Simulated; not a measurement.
# VClO: which magnetic order is lowest, part 2 of 3

Aim: find out whether VClO carries moments, and which collinear order costs least.

Plane-wave spin-polarised DFT; first run at PBEsol with U = 3.2 eV on V d; each input names its own settings.

So far, largest site moment (μB): step 2 (start 1: ferro ++) 1.53.

### 3. Start 2: antiferro +−

Level of this step: PBEsol with U = 3.2 eV on V d; plane-wave spin-polarised DFT, collinear, default PAW files, self-consistent single point.

Opposed moments come next; the k mesh has the same density, so that energies compare.

To compare like with like, the orbital state of the lowest run so far is carried over.

input.yaml reads:

```yaml
crystal:
  lattice:
    - [3.3, 0.0, 0.0]
    - [0.0, 3.78, 0.0]
    - [0.0, 0.0, 7.91]
  atoms:
    - { symbol: V, position: [0.0, 0.5, 0.1148], spin: 2.0 }
    - { symbol: V, position: [0.5, 0.0, 0.8852], spin: -2.0 }
    - { symbol: Cl, position: [0.5, 0.5, 0.3279] }
    - { symbol: Cl, position: [0.0, 0.0, 0.6721] }
    - { symbol: O, position: [0.5, 0.5, 0.9542] }
    - { symbol: O, position: [0.0, 0.0, 0.0458] }
magnetization:
  spin_polarized: true
kpoints:
  mp_grid: { grid: [8, 6, 4] }
hamiltonian:
  xc: pbesol
  hubbard:
    occupation_matrices:
      a0_more:
        matrix:
          - [0.9196, 0.0, 0.0, -0.2139, 0.0]
          - [0.0, 0.2744, 0.0, 0.0, 0.0]
          - [0.0, 0.0, 0.1421, 0.0, 0.0]
          - [-0.2139, 0.0, 0.0, 0.3353, 0.0]
          - [0.0, 0.0, 0.0, 0.0, 0.9916]
      a0_less:
        matrix:
          - [0.0923, 0.0, 0.0, 0.0576, 0.0]
          - [0.0, 0.2063, 0.0, 0.0, 0.0]
          - [0.0, 0.0, 0.1028, 0.0, 0.0]
          - [0.0576, 0.0, 0.0, 0.1871, 0.0]
          - [0.0, 0.0, 0.0, 0.0, 0.0725]
      a1_more:
        matrix:
          - [0.9196, 0.0, 0.0, -0.2139, 0.0]
          - [0.0, 0.2744, 0.0, 0.0, 0.0]
          - [0.0, 0.0, 0.1421, 0.0, 0.0]
          - [-0.2139, 0.0, 0.0, 0.3353, 0.0]
          - [0.0, 0.0, 0.0, 0.0, 0.9916]
      a1_less:
        matrix:
          - [0.0923, 0.0, 0.0, 0.0576, 0.0]
          - [0.0, 0.2063, 0.0, 0.0, 0.0]
          - [0.0, 0.0, 0.1028, 0.0, 0.0]
          - [0.0576, 0.0, 0.0, 0.1871, 0.0]
          - [0.0, 0.0, 0.0, 0.0, 0.0725]
    sites:
      - { site: 0, l: d, u_eff: 3.2, starting_ns: [{ spin: up, occupation_matrix: a0_more }, { spin: down, occupation_matrix: a0_less }] }
      - { site: 1, l: d, u_eff: 3.2, starting_ns: [{ spin: up, occupation_matrix: a1_less }, { spin: down, occupation_matrix: a1_more }] }
    projectors: ortho-atomic
scf:
  occupations: { method: fermi_dirac, width: 0.02 }
  lower_state_search: "off"
checkpoint:
  write: ground.run
  compress: false
  write_wavefunctions: false
  write_every: 100000
```

Launch:

```sh
$ dft run input.yaml --threads 4 --pin off --max-ram 8192MiB --backend cpu --events-out ev --progress --plain --runs-dir out
```

Numbers of over 12 decimals in the logs are rounded to 6 here.

The program printed:

```text
[...]
Crystal: 6 atoms, lattice volume = 98.669 Å³
Basis set: ecut = 420 eV, 1957 PW (Γ)
Bands: 34, of which v1, the nominal top of the filled ones, is band 26 counted from 1 (25 counted from 0)
Symmetry: 4 space group operations
[...]
k-points: 60 of 192 (time reversal used)
[...]
Starting moments: Σ|m| = 4 μB on 2 of 6 sites
Starting magnetic order: antiferromagnet; an inversion exchanges its spin sublattices: spin-degenerate at every k-point
[...]
SCF iter   1: F=—  HF=-9023.114773 eV  |F-HF|=—  |Δ(HF+E_count)|=         —  Δρ=1.13e-1 (↑1.13e-1 ↓1.13e-1)  dr2=1.29e2  dr2_m=1.13e0  M=0.000 μB ∫|m|=6.194 μB  β_m=1.00  ethr=3.10e-3  ⟨swp⟩=6.6  Hψ=16916  notcnv=0
[...]
SCF iter  15: F=-9015.568946 eV  HF=-9015.568946 eV  |F-HF|=8.21e-8  |Δ(HF+E_count)|=   2.00e-8  Δρ=4.72e-6 (↑4.05e-6 ↓4.72e-6)  dr2=8.71e-8  dr2_m=3.83e-10  M=0.000 μB ∫|m|=4.142 μB  ethr=1.95e-11  ⟨swp⟩=1.0  Hψ=12296  notcnv=0
SCF 1 converged in 15 iterations: F = -9015.568946 eV  dr2 = 8.71e-8
[...]
SCF converged after 15 iterations
an eigenvalue changed by more than its tolerance at an iteration that met the thresholds in force, so the SCF went on 2 times, its first undamped step at iteration 14: the last check found none over its tolerance
Magnetization: 0.0000 μB (26.0000 up, 26.0000 down)
Absolute magnetization: 4.1472 μB (∫|ρ↑−ρ↓|, with the PAW one-centre terms)
[...]
Per-site moments (μB) at R_I (Å): [(1.506723, 0.811482), (-1.506733, 0.811482), (-0.011377, 0.972995), (0.011378, 0.972995), (0.00797875, 0.811482), (-0.00797731, 0.811482)]
Free energy (F): -9015.568946 eV
[...]
Internal energy: -9015.568946 eV  (E = F + TS)
E sigma→0 (E₀):  -9015.568946 eV
Fermi energy:    7.132244 eV
[...]
--- Specified on-site occupations, and those of the state reported ---
  electrons in the specified blocks: 6.6480 specified, 6.6412 found
  site 0 (l=d) ↑: largest change of an orbital's occupation 0.0145; electrons 2.6630 specified, 2.6452 found; spectral distance 0.0111
  site 1 (l=d) ↓: largest change of an orbital's occupation 0.0145; electrons 2.6630 specified, 2.6452 found; spectral distance 0.0111
[...]
Occupation matrices written to <dir>
```

Wall time 10 s (4 threads of Intel Xeon Platinum 8488C (Sapphire Rapids), shared host); peak memory 0.73 GiB; 40 s of CPU time.

Site moment by atom:

```
atom  site moment (μB)
  V1              1.51
  V2             -1.51
 Cl3             -0.01
 Cl4              0.01
  O5              0.01
  O6             -0.01
```

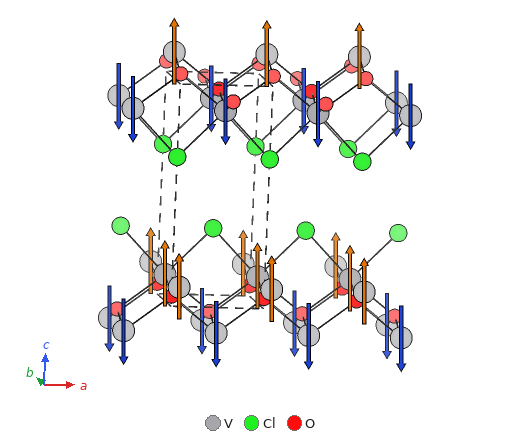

Site moment as arrows, the longest 1.51 μB. Up and down stand for the sign. Arrows give size and sign along the axis of quantisation, drawn up and down the page. The two directions have two colours. 2×1×1 cells are drawn. Some periodic images of atoms are drawn too.

The run ends antiferromagnetic, with moments up to 1.51 μB, 4.68 meV an atom above the first run in free energy.

### 4. Order 3, typed as antiferro q=(1/2,1/2,0) +−+−

Wavevectors q are in fractions of the reciprocal vectors of the first cell as typed.

The shells start from the occupation matrices of the lowest run so far, in the hope that the orders share one orbital state.

The cell is doubled to 12 atoms to hold this order.

Changes to input.yaml since step 3:

```diff
@@ -2,12 +2,18 @@
   lattice:
-    - [3.3, 0.0, 0.0]
-    - [0.0, 3.78, 0.0]
+    - [6.6, 0.0, 0.0]
+    - [3.3, 3.78, 0.0]
     - [0.0, 0.0, 7.91]
   atoms:
-    - { symbol: V, position: [0.0, 0.5, 0.1148], spin: 2.0 }
-    - { symbol: V, position: [0.5, 0.0, 0.8852], spin: -2.0 }
+    - { symbol: V, position: [0.75, 0.5, 0.1148], spin: 2.0 }
+    - { symbol: V, position: [0.25, 0.5, 0.1148], spin: -2.0 }
+    - { symbol: V, position: [0.25, 0.0, 0.8852], spin: 2.0 }
+    - { symbol: V, position: [0.75, 0.0, 0.8852], spin: -2.0 }
+    - { symbol: Cl, position: [0.0, 0.5, 0.3279] }
     - { symbol: Cl, position: [0.5, 0.5, 0.3279] }
     - { symbol: Cl, position: [0.0, 0.0, 0.6721] }
+    - { symbol: Cl, position: [0.5, 0.0, 0.6721] }
+    - { symbol: O, position: [0.0, 0.5, 0.9542] }
     - { symbol: O, position: [0.5, 0.5, 0.9542] }
     - { symbol: O, position: [0.0, 0.0, 0.0458] }
+    - { symbol: O, position: [0.5, 0.0, 0.0458] }
 magnetization:
@@ -15,3 +21,3 @@
 kpoints:
-  mp_grid: { grid: [8, 6, 4] }
+  mp_grid: { grid: [5, 6, 3] }
 hamiltonian:
@@ -50,3 +56,5 @@
       - { site: 0, l: d, u_eff: 3.2, starting_ns: [{ spin: up, occupation_matrix: a0_more }, { spin: down, occupation_matrix: a0_less }] }
-      - { site: 1, l: d, u_eff: 3.2, starting_ns: [{ spin: up, occupation_matrix: a1_less }, { spin: down, occupation_matrix: a1_more }] }
+      - { site: 1, l: d, u_eff: 3.2, starting_ns: [{ spin: up, occupation_matrix: a0_less }, { spin: down, occupation_matrix: a0_more }] }
+      - { site: 2, l: d, u_eff: 3.2, starting_ns: [{ spin: up, occupation_matrix: a1_more }, { spin: down, occupation_matrix: a1_less }] }
+      - { site: 3, l: d, u_eff: 3.2, starting_ns: [{ spin: up, occupation_matrix: a1_less }, { spin: down, occupation_matrix: a1_more }] }
     projectors: ortho-atomic
```

The program printed:

```text
[...]
Crystal: 12 atoms, lattice volume = 197.339 Å³
Basis set: ecut = 420 eV, 3881 PW (Γ)
Bands: 68, of which v1, the nominal top of the filled ones, is band 52 counted from 1 (51 counted from 0)
Symmetry: 4 space group operations
[...]
k-points: 32 of 90
[...]
Starting moments: Σ|m| = 8 μB on 4 of 12 sites
[...]
Free energy (F): -18031.238534 eV
[...]
Internal energy: -18031.238534 eV  (E = F + TS)
E sigma→0 (E₀):  -18031.238534 eV
Fermi energy:    7.075060 eV
[...]
--- Specified on-site occupations, and those of the state reported ---
  electrons in the specified blocks: 13.2960 specified, 13.2994 found
[...]
Occupation matrices written to <dir>
[key lines of the parts left out:]
SCF converged after 16 iterations
Magnetization: 0.0000 μB (52.0000 up, 52.0000 down)
```

It took 14 s on 4 threads; peak memory 1.3 GiB.

Site moment by atom:

```
atom  site moment (μB)
  V1              1.51
  V2             -1.51
  V3              1.51
  V4             -1.51
 Cl5              0.00
 Cl6              0.00
 Cl7              0.00
 Cl8              0.00
  O9              0.00
 O10              0.00
 O11              0.00
 O12              0.00
```

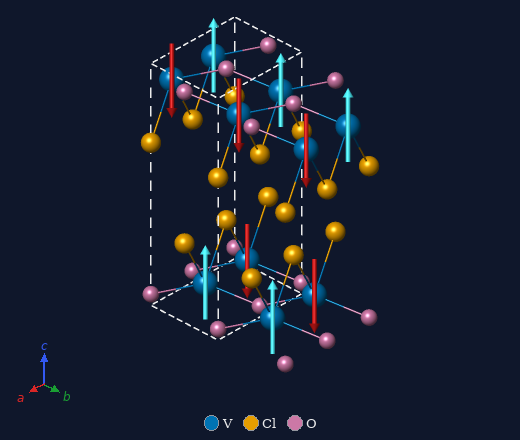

Site moment as arrows, the longest 1.51 μB. Up and down stand for the sign. Arrows give size and sign along the axis of quantisation, drawn up and down the page. The two directions have two colours. Bonds to atoms that aren't drawn are left out. 1×2×1 cells are drawn. Some periodic images of atoms are drawn too.

The run ends antiferromagnetic, with moments up to 1.51 μB, 3.71 meV an atom below the first run in free energy.

### 5. Run 4 (antiferro q=(1/2,0,0) +−+−)

A self-consistent run from these starting moments shows which magnetic state they lead to.

To compare like with like, the orbital state of the lowest run so far is carried over.

The cell is doubled to 12 atoms to hold this order.

This run holds the same structure in another cell (b 5.018 → 3.780 Å, γ 48.9 → 90.0°).

input.yaml reads:

```yaml
crystal:
  lattice:
    - [6.6, 0.0, 0.0]
    - [0.0, 3.78, 0.0]
    - [0.0, 0.0, 7.91]
  atoms:
    - { symbol: V, position: [0.0, 0.5, 0.1148], spin: 2.0 }
    - { symbol: V, position: [0.5, 0.5, 0.1148], spin: -2.0 }
    - { symbol: V, position: [0.25, 0.0, 0.8852], spin: 2.0 }
    - { symbol: V, position: [0.75, 0.0, 0.8852], spin: -2.0 }
    - { symbol: Cl, position: [0.25, 0.5, 0.3279] }
    - { symbol: Cl, position: [0.75, 0.5, 0.3279] }
    - { symbol: Cl, position: [0.0, 0.0, 0.6721] }
    - { symbol: Cl, position: [0.5, 0.0, 0.6721] }
    - { symbol: O, position: [0.25, 0.5, 0.9542] }
    - { symbol: O, position: [0.75, 0.5, 0.9542] }
    - { symbol: O, position: [0.0, 0.0, 0.0458] }
    - { symbol: O, position: [0.5, 0.0, 0.0458] }
magnetization:
  spin_polarized: true
kpoints:
  mp_grid: { grid: [4, 6, 4] }
hamiltonian:
  xc: pbesol
  hubbard:
    occupation_matrices:
      a0_more:
        matrix:
          - [0.9224, 0.0, 0.0, -0.2079, -0.0002]
          - [0.0, 0.2692, -0.0008, 0.0, 0.0]
          - [0.0, -0.0008, 0.141, 0.0, 0.0]
          - [-0.2079, 0.0, 0.0, 0.3271, 0.0003]
          - [-0.0002, 0.0, 0.0, 0.0003, 0.9909]
      a0_less:
        matrix:
          - [0.0961, 0.0, 0.0, 0.0615, -0.0001]
          - [0.0, 0.2107, -0.0003, 0.0, 0.0]
          - [0.0, -0.0003, 0.103, 0.0, 0.0]
          - [0.0615, 0.0, 0.0, 0.1871, -0.0004]
          - [-0.0001, 0.0, 0.0, -0.0004, 0.0774]
      a1_more:
        matrix:
          - [0.9224, 0.0, 0.0, -0.2079, -0.0002]
          - [0.0, 0.2692, -0.0008, 0.0, 0.0]
          - [0.0, -0.0008, 0.141, 0.0, 0.0]
          - [-0.2079, 0.0, 0.0, 0.3271, 0.0003]
          - [-0.0002, 0.0, 0.0, 0.0003, 0.9909]
      a1_less:
        matrix:
          - [0.0961, 0.0, 0.0, 0.0615, -0.0001]
          - [0.0, 0.2107, -0.0003, 0.0, 0.0]
          - [0.0, -0.0003, 0.103, 0.0, 0.0]
          - [0.0615, 0.0, 0.0, 0.1871, -0.0004]
          - [-0.0001, 0.0, 0.0, -0.0004, 0.0774]
    sites:
      - { site: 0, l: d, u_eff: 3.2, starting_ns: [{ spin: up, occupation_matrix: a0_more }, { spin: down, occupation_matrix: a0_less }] }
      - { site: 1, l: d, u_eff: 3.2, starting_ns: [{ spin: up, occupation_matrix: a0_less }, { spin: down, occupation_matrix: a0_more }] }
      - { site: 2, l: d, u_eff: 3.2, starting_ns: [{ spin: up, occupation_matrix: a1_more }, { spin: down, occupation_matrix: a1_less }] }
      - { site: 3, l: d, u_eff: 3.2, starting_ns: [{ spin: up, occupation_matrix: a1_less }, { spin: down, occupation_matrix: a1_more }] }
    projectors: ortho-atomic
scf:
  occupations: { method: fermi_dirac, width: 0.02 }
  lower_state_search: "off"
checkpoint:
  write: ground.run
  compress: false
  write_wavefunctions: false
  write_every: 100000
```

The program printed:

```text
[...]
Free energy (F): -18031.189052 eV
[...]
Internal energy: -18031.189052 eV  (E = F + TS)
E sigma→0 (E₀):  -18031.189052 eV
Fermi energy:    7.131263 eV
[...]
--- Specified on-site occupations, and those of the state reported ---
  electrons in the specified blocks: 13.2996 specified, 13.2902 found
[...]
Occupation matrices written to <dir>
[key lines of the parts left out:]
SCF converged after 20 iterations
Magnetization: 0.0000 μB (52.0000 up, 52.0000 down)
```

Run time: 33 s. Hardware: 4 threads; peak memory 1.6 GiB.

The run ends antiferromagnetic, with moments up to 1.51 μB, 0.417 meV an atom above the first run in free energy.

### 6. Start 5: ferro ++

An open shell under U can end in several orbital states, so this order is run again from the occupation matrices of the lowest run so far.

input.yaml reads:

```yaml
crystal:
  lattice:
    - [3.3, 0.0, 0.0]
    - [0.0, 3.78, 0.0]
    - [0.0, 0.0, 7.91]
  atoms:
    - { symbol: V, position: [0.0, 0.5, 0.1148], spin: 2.0 }
    - { symbol: V, position: [0.5, 0.0, 0.8852], spin: 2.0 }
    - { symbol: Cl, position: [0.5, 0.5, 0.3279] }
    - { symbol: Cl, position: [0.0, 0.0, 0.6721] }
    - { symbol: O, position: [0.5, 0.5, 0.9542] }
    - { symbol: O, position: [0.0, 0.0, 0.0458] }
magnetization:
  spin_polarized: true
kpoints:
  mp_grid: { grid: [8, 6, 4] }
hamiltonian:
  xc: pbesol
  hubbard:
    occupation_matrices:
      a0_more:
        matrix:
          - [0.9224, 0.0, 0.0, -0.2079, -0.0002]
          - [0.0, 0.2692, -0.0008, 0.0, 0.0]
          - [0.0, -0.0008, 0.141, 0.0, 0.0]
          - [-0.2079, 0.0, 0.0, 0.3271, 0.0003]
          - [-0.0002, 0.0, 0.0, 0.0003, 0.9909]
      a0_less:
        matrix:
          - [0.0961, 0.0, 0.0, 0.0615, -0.0001]
          - [0.0, 0.2107, -0.0003, 0.0, 0.0]
          - [0.0, -0.0003, 0.103, 0.0, 0.0]
          - [0.0615, 0.0, 0.0, 0.1871, -0.0004]
          - [-0.0001, 0.0, 0.0, -0.0004, 0.0774]
      a1_more:
        matrix:
          - [0.9224, 0.0, 0.0, -0.2079, -0.0002]
          - [0.0, 0.2692, -0.0008, 0.0, 0.0]
          - [0.0, -0.0008, 0.141, 0.0, 0.0]
          - [-0.2079, 0.0, 0.0, 0.3271, 0.0003]
          - [-0.0002, 0.0, 0.0, 0.0003, 0.9909]
      a1_less:
        matrix:
          - [0.0961, 0.0, 0.0, 0.0615, -0.0001]
          - [0.0, 0.2107, -0.0003, 0.0, 0.0]
          - [0.0, -0.0003, 0.103, 0.0, 0.0]
          - [0.0615, 0.0, 0.0, 0.1871, -0.0004]
          - [-0.0001, 0.0, 0.0, -0.0004, 0.0774]
    sites:
      - { site: 0, l: d, u_eff: 3.2, starting_ns: [{ spin: up, occupation_matrix: a0_more }, { spin: down, occupation_matrix: a0_less }] }
      - { site: 1, l: d, u_eff: 3.2, starting_ns: [{ spin: up, occupation_matrix: a1_more }, { spin: down, occupation_matrix: a1_less }] }
    projectors: ortho-atomic
scf:
  occupations: { method: fermi_dirac, width: 0.02 }
  lower_state_search: "off"
checkpoint:
  write: ground.run
  compress: false
  write_wavefunctions: false
  write_every: 100000
```

The program printed:

```text
[...]
Crystal: 6 atoms, lattice volume = 98.669 Å³
Basis set: ecut = 420 eV, 1957 PW (Γ)
Bands: 34, of which v1, the nominal top of the filled ones, is band 26 counted from 1 (25 counted from 0)
Symmetry: 4 space group operations
k-points: 78 of 192
[...]
Starting moments: Σ|m| = 4 μB on 2 of 6 sites
[...]
Free energy (F): -9015.597030 eV
[...]
Internal energy: -9015.597030 eV  (E = F + TS)
E sigma→0 (E₀):  -9015.597030 eV
Fermi energy:    7.090671 eV
[...]
--- Specified on-site occupations, and those of the state reported ---
  electrons in the specified blocks: 6.6498 specified, 6.6482 found
[...]
Occupation matrices written to <dir>
[key lines of the parts left out:]
SCF converged after 15 iterations
Magnetization: 4.0000 μB (28.0000 up, 24.0000 down)
```

Run time: 9.6 s. Hardware: 4 threads; peak memory 0.86 GiB.

The run ends ferromagnetic, with moments up to 1.53 μB.

It ends on the same state as the earlier run of this order.

(Part 2 of 3 ends here.)

[Logs and program files are shortened in this print: banners, set-up blocks, solver, clock and traceback lines can be left out without a mark of their own.]

[Logs are printed without paths, hosts, clocks, repeated set-up lines and the standing remarks that a program may print on its own settings, such as how far it seeks lower states.]

[Hosts, paths, dates, database ids (printed as entryN), source tags and the programs' standing remarks are cut or masked in the printed files.]

[Where a cell is said to come from a database of computed structures, the database is the Materials Project.]
